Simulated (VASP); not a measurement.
# Energy of C along an even scaling of the cell

System: C (4 atoms in the cell).
Method: Kohn-Sham DFT of a periodic cell, PBE, VASP PAW PBE potentials, recommended, no spin polarisation (VASP 6.6.1).

The 7 runs differ only in the geometry, by an even scaling of the cell at fixed fractional positions. The structure derives from an entry of the Crystallography Open Database.

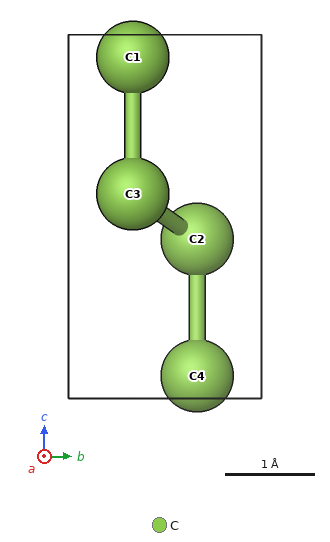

Figure 1. The structure of run 4 (ball-and-stick view of the cell of the calculation, along the a axis; atoms are numbered from 1 in the order of the input).

### INCAR of run 4
```
PREC     = Accurate       # precision mode
ENCUT    = 520            # plane-wave cutoff, eV
EDIFF    = 1E-7           # SCF threshold, eV
ISMEAR   = -1             # smearing method
SIGMA    = 0.05           # smearing width, eV
LREAL    = False          # projectors in reciprocal space
LASPH    = True           # aspherical terms in the spheres
NELM     = 80             # most SCF steps
ALGO     = Normal         # electronic algorithm
ISIF     = 2              # what is computed and relaxed
LWAVE    = False          # write WAVECAR
LCHARG   = False          # write CHGCAR
GGA      = PE             # functional
NBANDS   = 16             # bands
```

### KPOINTS of run 4
```
Automatic mesh
0
Gamma
  12 12 7
```

### POSCAR of run 4
```
C
1.0
    2.5221000000      0.0000000000      0.0000000000
   -1.2610500000      2.1842026709      0.0000000000
    0.0000000000      0.0000000000      4.1186000000
C
4
Direct
    0.6666666667      0.3333333333      0.9375000000
    0.3333333333      0.6666666667      0.4375000000
    0.6666666667      0.3333333333      0.5625000000
    0.3333333333      0.6666666667      0.0625000000
```

Command:
```bash
cat potpaw_PBE.64/C/POTCAR > POTCAR
mpirun -np 1 vasp_std > vasp.out
```

Lattice vectors (Å) and fractional positions of run 4:
```
   2.522100    0.000000    0.000000
  -1.261050    2.184203    0.000000
   0.000000    0.000000    4.118600
C   0.666667  0.333333  0.937500
C   0.333333  0.666667  0.437500
C   0.666667  0.333333  0.562500
C   0.333333  0.666667  0.062500
```

Run 6 has the same physical settings and fractional positions; its lattice vectors (Å) are:
```
   2.555289    0.000000    0.000000
  -1.277645    2.212945    0.000000
   0.000000    0.000000    4.172798
```

### Results, with one run withheld

```csv
run,volume per atom (Å³),"free energy per atom, from the lowest run given (meV)",pressure (GPa),gap on the mesh (eV)
1,5.332,40.21,34.98,3.16
2,5.445,19.35,23.62,3.23
3,5.559,6.18,13.28,3.31
4,5.672,0.00,3.86,3.37
5,5.786,0.19,−4.72,3.44
6,5.899,?,?,?
7,6.012,17.47,−19.65,3.55
```

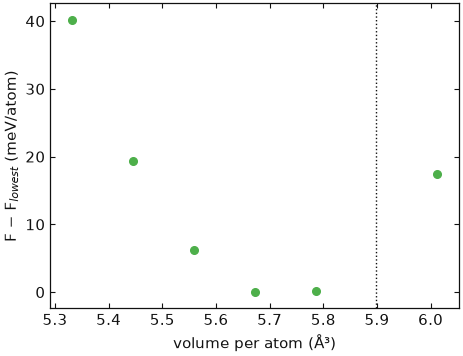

Figure 2. Free energy per atom of the runs given; the dotted line marks run 6.

Estimate the energy of run 6 from the others.

A cubic polynomial in V^(−2/3) (the Birch–Murnaghan form), fitted to the 6 runs given, misses them by at most 0.04 meV per atom. With x = V^(−2/3) − 0.31609 Å⁻², it reads F = 1.647 + 1286.7 x + 1.7824e+05 x² − 82542 x³ (meV per atom). At run 6 it gives 6.21 meV per atom, and the run itself gives 6.19. The slope of the fit gives a pressure −dF/dV of −12.35 GPa there, and the run prints −12.54 GPa. The two needn't agree exactly: the fit is approximate, and the printed stress is taken on a finite basis. The fit has its minimum at 5.725 Å³ per atom, where V d²F/dV² gives 435 GPa. Cell shape and fractional positions are held, so this is the stiffness under even scaling; the relaxed bulk modulus wasn't computed. The gap on the mesh goes, without turning, from 3.16 eV in run 1 to 3.55 eV in run 7; run 6 has 3.49 eV. These are gaps of this functional on this mesh, which can miss the band edges; they aren't the measured gap.

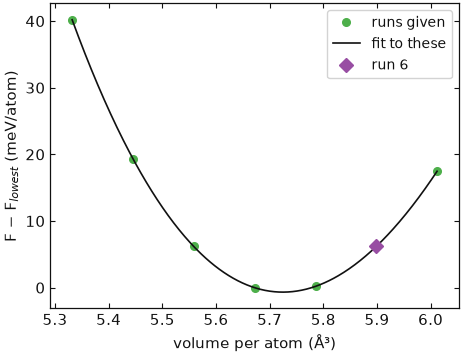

Figure 3. The fit and the withheld run.

### OSZICAR and lines of OUTCAR (run 6)
```
N       E                     dE             d eps       ncg     rms          rms(c)
DAV:   1     0.206519743825E+02    0.20652E+02   -0.81576E+03  2432   0.962E+02
DAV:   2    -0.355427740687E+02   -0.56195E+02   -0.51858E+02  3496   0.187E+02
DAV:   3    -0.373595839520E+02   -0.18168E+01   -0.18110E+01  3024   0.284E+01
DAV:   4    -0.373666159583E+02   -0.70320E-02   -0.70307E-02  3056   0.220E+00
DAV:   5    -0.373666546711E+02   -0.38713E-04   -0.38712E-04  2960   0.143E-01    0.746E+00
DAV:   6    -0.365113078022E+02    0.85535E+00   -0.52955E-01  2792   0.452E+00    0.446E+00
DAV:   7    -0.362210723560E+02    0.29024E+00   -0.61903E-01  3080   0.507E+00    0.958E-01
DAV:   8    -0.362237201893E+02   -0.26478E-02   -0.12600E-02  2776   0.724E-01    0.604E-02
DAV:   9    -0.362238245967E+02   -0.10441E-03   -0.18599E-04  3240   0.101E-01    0.299E-02
DAV:  10    -0.362238643789E+02   -0.39782E-04   -0.35992E-05  2728   0.480E-02    0.787E-03
DAV:  11    -0.362238642070E+02    0.17195E-06   -0.50291E-07  3328   0.547E-03    0.119E-03
DAV:  12    -0.362238642369E+02   -0.29932E-07   -0.42760E-08  2056   0.179E-03
   1 F= -.36223864E+02 E0= -.36223864E+02  d E =-.701014E-10
[... from OUTCAR:]
  free energy    TOTEN  =       -36.22386424 eV
  energy without entropy =      -36.22386424  energy(sigma->0) =      -36.22386424
 E-fermi :  10.3392     XC(G=0): -13.0468     alpha+bet :-16.9899
  free  energy   TOTEN  =       -36.2238642369 eV
  energy  without entropy=      -36.2238642368  energy(sigma->0) =      -36.22386424
```

Wall times with 4 atoms in the input: PBE single point, 10 s; PBE equation of state (5 runs), 13 to 14 s each. They ran on one MPI rank of Intel Xeon Platinum 8559C (Emerald Rapids). This isn't a like-for-like benchmark. The hosts were shared, so the times are rough.
